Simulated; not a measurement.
# GaGeC (doublet): wave-function methods side by side at a displaced geometry (v2), cc-pVDZ

How much of the correlation energy of GaGeC (doublet) does each wave-function method recover here?

Program: an electronic-structure code, Gaussian basis. Level of theory: cc-pVDZ, core rule «outside noble gas», up to 29 orbitals frozen. These are calculated values, not measurements.

The runs, in order: UHF; CCSD(T) on ROHF; CCSD(T) on UHF; BCCD(T) on ROHF; CISD; CCSDT(Q) on ROHF; CCSDT(Q) on UHF; CASSCF and MRCISD+Q, 9 electrons in 9 orbitals; CASSCF and NEVPT4(SD), 9 electrons in 9 orbitals; CASSCF and NEVPT2, 9 electrons in 9 orbitals.

40 further runs of the same task are left out: 2 for a known fault of the program, 26 that didn't finish, 12 set aside as unsound or not needed.

## Step 1: The geometry

The geometry is a PBE0/def2-TZVP stationary point (not a proven minimum) with its atoms shifted at random (size 0.100 Å). No spin-orbit coupling is included. The filled d shell of Ga, Ge may be among the frozen orbitals whatever the setting's name suggests; the logs give the count.

3 atoms, charge 0, spin multiplicity 2.

Atoms are counted from 1 here; the program's logs count them from 0.

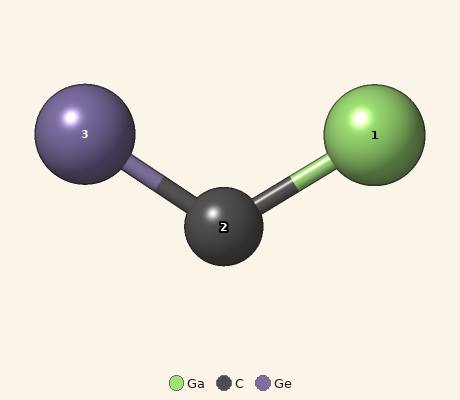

The structure; gallium green, carbon dark grey, germanium purple; atoms are numbered from 1 in the order of the file.

In the tables R marks a restricted open-shell determinant and U an unrestricted one; 'frontier' is the active space of 9 electrons in 9 orbitals; energies count from the table's Hartree-Fock row.

## Step 2: UHF

File in.yaml:

```yaml
crystal:
  periodic: [false, false, false]
  atoms:
    - {symbol: Ga, position_ang: [0.054355, 0.086230, -1.556500]}
    - {symbol: C, position_ang: [-0.110519, -0.885895, 0.015198]}
    - {symbol: Ge, position_ang: [-0.033899, 0.063711, 1.491483]}
basis:
  gaussian: {orbitals: cc-pVDZ}
magnetization: {spin_polarized: true, initial_magnetization: 1}
hamiltonian: {xc: hf}
output: {orbitals: {seedname: orbitals}}
```

Started as:

```bash
> dft run in.yaml --threads 1 --pin off --events-out ev --progress --plain --max-ram 2393MiB
```

The log of the run:

```text
Functional definition: HF
  name "HF"
  cite "Fock, Z. Phys. 61, 126 (1930) doi:10.1007/BF01340294"
  parent pbe
  exchange = exact_x
  correlation = 0
783 factors; integrals over basis functions are off by at most 6.2e-4 eV
mean field evaluation 1: about -109829.7766 eV, gradient 2.3e1 eV
mean field evaluation 2: about -109829.8304 eV, gradient 2.3e1 eV
mean field evaluation 4: about -109833.2284 eV, gradient 2.6e0 eV
mean field evaluation 8: about -109833.3981 eV, gradient 5.2e-1 eV
mean field evaluation 16: about -109833.4732 eV, gradient 2.1e-1 eV
mean field evaluation 32: about -109833.5056 eV, gradient 1.1e-2 eV
mean field evaluation 64: about -109830.2249 eV, gradient 1.3e1 eV
mean field evaluation 96: about -109833.4001 eV, gradient 3.2e-1 eV
mean field evaluation 128: about -109833.3487 eV, gradient 5.0e-1 eV
mean field evaluation 160: about -109833.5034 eV, gradient 3.0e-1 eV
mean field evaluation 192: about -109832.8463 eV, gradient 4.6e0 eV
mean field evaluation 224: about -109833.4742 eV, gradient 2.6e-1 eV
mean field evaluation 256: about -109833.4575 eV, gradient 5.3e-1 eV
mean field evaluation 288: about -109833.2536 eV, gradient 1.6e-2 eV
mean field evaluation 320: about -109833.3445 eV, gradient 5.1e-1 eV
mean field evaluation 352: about -109833.3120 eV, gradient 6.8e-1 eV
mean field -109833.50569913 eV, -4036.3068866189 hartree, gradient 7.2e-6 eV, S^2 1.037181; 2 other end points of the search recorded, 0 dependent functions left out
reference -109833.50569913 eV, -4036.3068866189 hartree; 35, 34 occupied and 33, 34 virtual orbitals, 783 factors
Total energy: -109833.50569913 eV, -4036.3068866189 hartree
```

Wall time 24 s (1 thread of AMD EPYC, shared host).

From the report: ⟨S²⟩ of the determinant 1.037 (pure doublet: 0.75).

## Step 3: CCSD(T) on ROHF

in.yaml, as its differences from that of step 2:

```diff
@@ -8,4 +8,3 @@
   gaussian: {orbitals: cc-pVDZ}
-magnetization: {spin_polarized: true, initial_magnetization: 1}
-hamiltonian: {xc: hf}
-output: {orbitals: {seedname: orbitals}}
+magnetization: {spin_polarized: false, initial_magnetization: 1}
+correlation: {method: ccsd_t, electrons: outside_noble_gas}
```

Launched as before.

The log of the run (excerpt; [...] marks lines left out):

```text
Functional definition: HF
  name "HF"
  cite "Fock, Z. Phys. 61, 126 (1930) doi:10.1007/BF01340294"
  parent pbe
[...]
783 factors; integrals over basis functions are off by at most 6.2e-4 eV
[...]
mean field -109833.26420373 eV, -4036.2980118269 hartree, gradient 4.7e-6 eV, S^2 0.750000; 11 other end points of the search recorded, 0 dependent functions left out
[...]
determinant -109833.26420373 eV, -4036.2980118269 hartree, with singles and doubles -109840.63018256 eV, -4036.5687065558 hartree
determinant -109833.12045878 eV, -4036.2927292972 hartree, with singles and doubles -109839.99734249 eV, -4036.5454501122 hartree
29 core orbitals not correlated: weight in the atoms' cores, before any rotation towards them, 0.993 or more for the frozen orbitals, at most 0.006 for the correlated occupied ones
reference -109833.26420373 eV, -4036.2980118269 hartree; 6, 5 occupied and 33, 34 virtual orbitals, 783 factors
second order -6.97097924 eV of doubles, -0.07588574 eV of singles
cycle   1  -7.36293286 eV  change    3.0e-3 eV  update   9.6e-3
[...]
cycle  11  -7.37951607 eV  change   -4.3e-7 eV  update   7.8e-6
perturbative correction -0.53626318 eV, -0.0197073083 hartree
Total energy: -109841.17998298 eV, -4036.5889113487 hartree
```

It took 1.8 min on 1 thread of AMD EPYC, shared host.

From the report: correlation -7.9158 eV; T1 0.056; largest double amplitude 0.08.

## Step 4: CCSD(T) on UHF

in.yaml, as its differences from that of step 3:

```diff
@@ -8,3 +8,3 @@
   gaussian: {orbitals: cc-pVDZ}
-magnetization: {spin_polarized: false, initial_magnetization: 1}
+magnetization: {spin_polarized: true, initial_magnetization: 1}
 correlation: {method: ccsd_t, electrons: outside_noble_gas}
```

The command is unchanged.

The log of the run:

```text
Functional definition: HF
  name "HF"
  cite "Fock, Z. Phys. 61, 126 (1930) doi:10.1007/BF01340294"
  parent pbe
  exchange = exact_x
  correlation = 0
783 factors; integrals over basis functions are off by at most 6.2e-4 eV
mean field evaluation 1: about -109829.7766 eV, gradient 2.3e1 eV
mean field evaluation 2: about -109829.8304 eV, gradient 2.3e1 eV
mean field evaluation 4: about -109833.2284 eV, gradient 2.6e0 eV
mean field evaluation 8: about -109833.3981 eV, gradient 5.2e-1 eV
mean field evaluation 16: about -109833.4732 eV, gradient 2.1e-1 eV
mean field evaluation 32: about -109833.5056 eV, gradient 1.1e-2 eV
mean field evaluation 64: about -109833.3746 eV, gradient 7.6e-1 eV
mean field evaluation 96: about -109833.2537 eV, gradient 6.2e-6 eV
mean field evaluation 128: about -109833.2570 eV, gradient 4.0e-1 eV
mean field evaluation 160: about -109833.4765 eV, gradient 5.6e-1 eV
mean field evaluation 192: about -109833.4620 eV, gradient 6.4e-1 eV
mean field evaluation 224: about -109829.1340 eV, gradient 1.1e1 eV
mean field evaluation 256: about -109831.9465 eV, gradient 7.2e0 eV
mean field evaluation 288: about -109833.2537 eV, gradient 2.5e-3 eV
mean field evaluation 320: about -109830.6669 eV, gradient 2.2e0 eV
mean field evaluation 352: about -109830.3158 eV, gradient 4.8e0 eV
mean field evaluation 384: about -109831.1821 eV, gradient 2.1e-3 eV
mean field evaluation 416: about -109829.9790 eV, gradient 5.3e0 eV
mean field evaluation 448: about -109830.2960 eV, gradient 6.7e-3 eV
mean field evaluation 480: about -109830.2960 eV, gradient 7.0e-4 eV
mean field evaluation 512: about -109829.9970 eV, gradient 2.1e0 eV
mean field evaluation 544: about -109830.5180 eV, gradient 1.5e0 eV
mean field evaluation 576: about -109828.1994 eV, gradient 1.1e1 eV
mean field evaluation 608: about -109833.1376 eV, gradient 4.4e-1 eV
mean field evaluation 640: about -109833.4570 eV, gradient 2.9e-1 eV
mean field evaluation 672: about -109831.1819 eV, gradient 4.6e-2 eV
mean field evaluation 704: about -109831.1108 eV, gradient 3.9e-1 eV
mean field evaluation 736: about -109830.7609 eV, gradient 4.9e-3 eV
mean field evaluation 768: about -109830.6493 eV, gradient 1.6e0 eV
Error: SIGTERM received: run cancelled behind 797 evaluations of the mean field
```

Wall time 2.2 min (1 thread of AMD EPYC, shared host).

The run was cut at its time limit; it gives no energy for the table.

## Step 5: BCCD(T) on ROHF

in.yaml, as its differences from that of step 4:

```diff
@@ -8,3 +8,3 @@
   gaussian: {orbitals: cc-pVDZ}
-magnetization: {spin_polarized: true, initial_magnetization: 1}
-correlation: {method: ccsd_t, electrons: outside_noble_gas}
+magnetization: {spin_polarized: false, initial_magnetization: 1}
+correlation: {method: bccd_t, electrons: outside_noble_gas}
```

The command is unchanged.

The log of the run (excerpt; [...] marks lines left out):

```text
Functional definition: HF
  name "HF"
  cite "Fock, Z. Phys. 61, 126 (1930) doi:10.1007/BF01340294"
  parent pbe
[...]
783 factors; integrals over basis functions are off by at most 6.2e-4 eV
[...]
mean field -109833.26420373 eV, -4036.2980118269 hartree, gradient 4.7e-6 eV, S^2 0.750000; 11 other end points of the search recorded, 0 dependent functions left out
[...]
determinant -109833.26420373 eV, -4036.2980118269 hartree, with singles and doubles -109840.63018256 eV, -4036.5687065558 hartree
determinant -109833.12045878 eV, -4036.2927292972 hartree, with singles and doubles -109839.99734249 eV, -4036.5454501122 hartree
29 core orbitals not correlated: weight in the atoms' cores, before any rotation towards them, 0.993 or more for the frozen orbitals, at most 0.006 for the correlated occupied ones
reference -109833.26420373 eV, -4036.2980118269 hartree; 6, 5 occupied and 33, 34 virtual orbitals, 783 factors
second order -6.97097924 eV of doubles, -0.07588574 eV of singles
cycle   1  -7.33026744 eV  change    3.6e-2 eV  update   2.0e-2
[...]
cycle  16  -7.35259886 eV  change    3.2e-7 eV  update   7.1e-6
perturbative correction -0.56550974 eV, -0.0207820997 hartree
Total energy: -109841.18231234 eV, -4036.5889969509 hartree
```

Run time: 2.1 min. Hardware: 1 thread of AMD EPYC, shared host.

From the report: correlation -7.9181 eV; largest double amplitude 0.08.

## Step 6: CISD

in.yaml, as its differences from that of step 5:

```diff
@@ -9,2 +9,2 @@
 magnetization: {spin_polarized: false, initial_magnetization: 1}
-correlation: {method: bccd_t, electrons: outside_noble_gas}
+correlation: {active_space: {ras: {orbitals: [5, 1, 33], electrons: 11, max_holes: 2, max_particles: 2}, fixed_orbitals: true}}
```

The command is unchanged.

The log of the run (excerpt; [...] marks lines left out):

```text
Functional definition: HF
  name "HF"
  cite "Fock, Z. Phys. 61, 126 (1930) doi:10.1007/BF01340294"
  parent pbe
[...]
783 factors; integrals over basis functions are off by at most 6.2e-4 eV
[...]
mean field -109833.26420373 eV, -4036.2980118269 hartree, gradient 4.7e-6 eV, S^2 0.750000; 10 other end points of the search recorded, 0 dependent functions left out
reference -109833.26420373 eV, -4036.2980118269 hartree; 35, 34 occupied and 33, 34 virtual orbitals, 783 factors
state -109839.82278923 eV, -4036.5390353983 hartree
Total energy: -109839.82278923 eV, -4036.5390353983 hartree
```

It took 31 s on 1 thread of AMD EPYC, shared host.

From the report: 37,141 determinants.

## Step 7: CCSDT(Q) on ROHF

in.yaml, as its differences from that of step 6:

```diff
@@ -9,2 +9,2 @@
 magnetization: {spin_polarized: false, initial_magnetization: 1}
-correlation: {active_space: {ras: {orbitals: [5, 1, 33], electrons: 11, max_holes: 2, max_particles: 2}, fixed_orbitals: true}}
+correlation: {method: ccsdt_q, electrons: outside_noble_gas}
```

Launched as before.

The log of the run (excerpt; [...] marks lines left out):

```text
Functional definition: HF
  name "HF"
  cite "Fock, Z. Phys. 61, 126 (1930) doi:10.1007/BF01340294"
  parent pbe
[...]
1355 factors; integrals over basis functions are off by at most 1.3e-7 eV
[...]
mean field -109833.26445533 eV, -4036.2980210729 hartree, gradient 3.9e-6 eV, S^2 0.750000; 10 other end points of the search recorded, 0 dependent functions left out
[...]
determinant -109833.26445533 eV, -4036.2980210729 hartree, with singles and doubles -109840.63045549 eV, -4036.5687165858 hartree
determinant -109833.12072047 eV, -4036.2927389143 hartree, with singles and doubles -109839.99762708 eV, -4036.5454605709 hartree
29 core orbitals not correlated: weight in the atoms' cores, before any rotation towards them, 0.993 or more for the frozen orbitals, at most 0.006 for the correlated occupied ones
reference -109833.26445533 eV, -4036.2980210729 hartree; 6, 5 occupied and 33, 34 virtual orbitals, 1355 factors
second order -6.97100943 eV of doubles, -0.07588651 eV of singles
cycle   1  -6.87145802 eV  change    1.8e-1 eV  update   1.5e-1
[...]
cycle  24  -7.93237975 eV  change    6.2e-7 eV  update   1.4e-6
perturbative correction -0.06668992 eV, -0.0024508092 hartree
Total energy: -109841.26352500 eV, -4036.5919814611 hartree
```

Run time: 3.3 min. Hardware: 1 thread of AMD EPYC, shared host; peak memory 0.55 GiB.

From the report: correlation -7.9991 eV; T1 0.069; largest double amplitude 0.10.

(Part 1 of 2 ends here.)
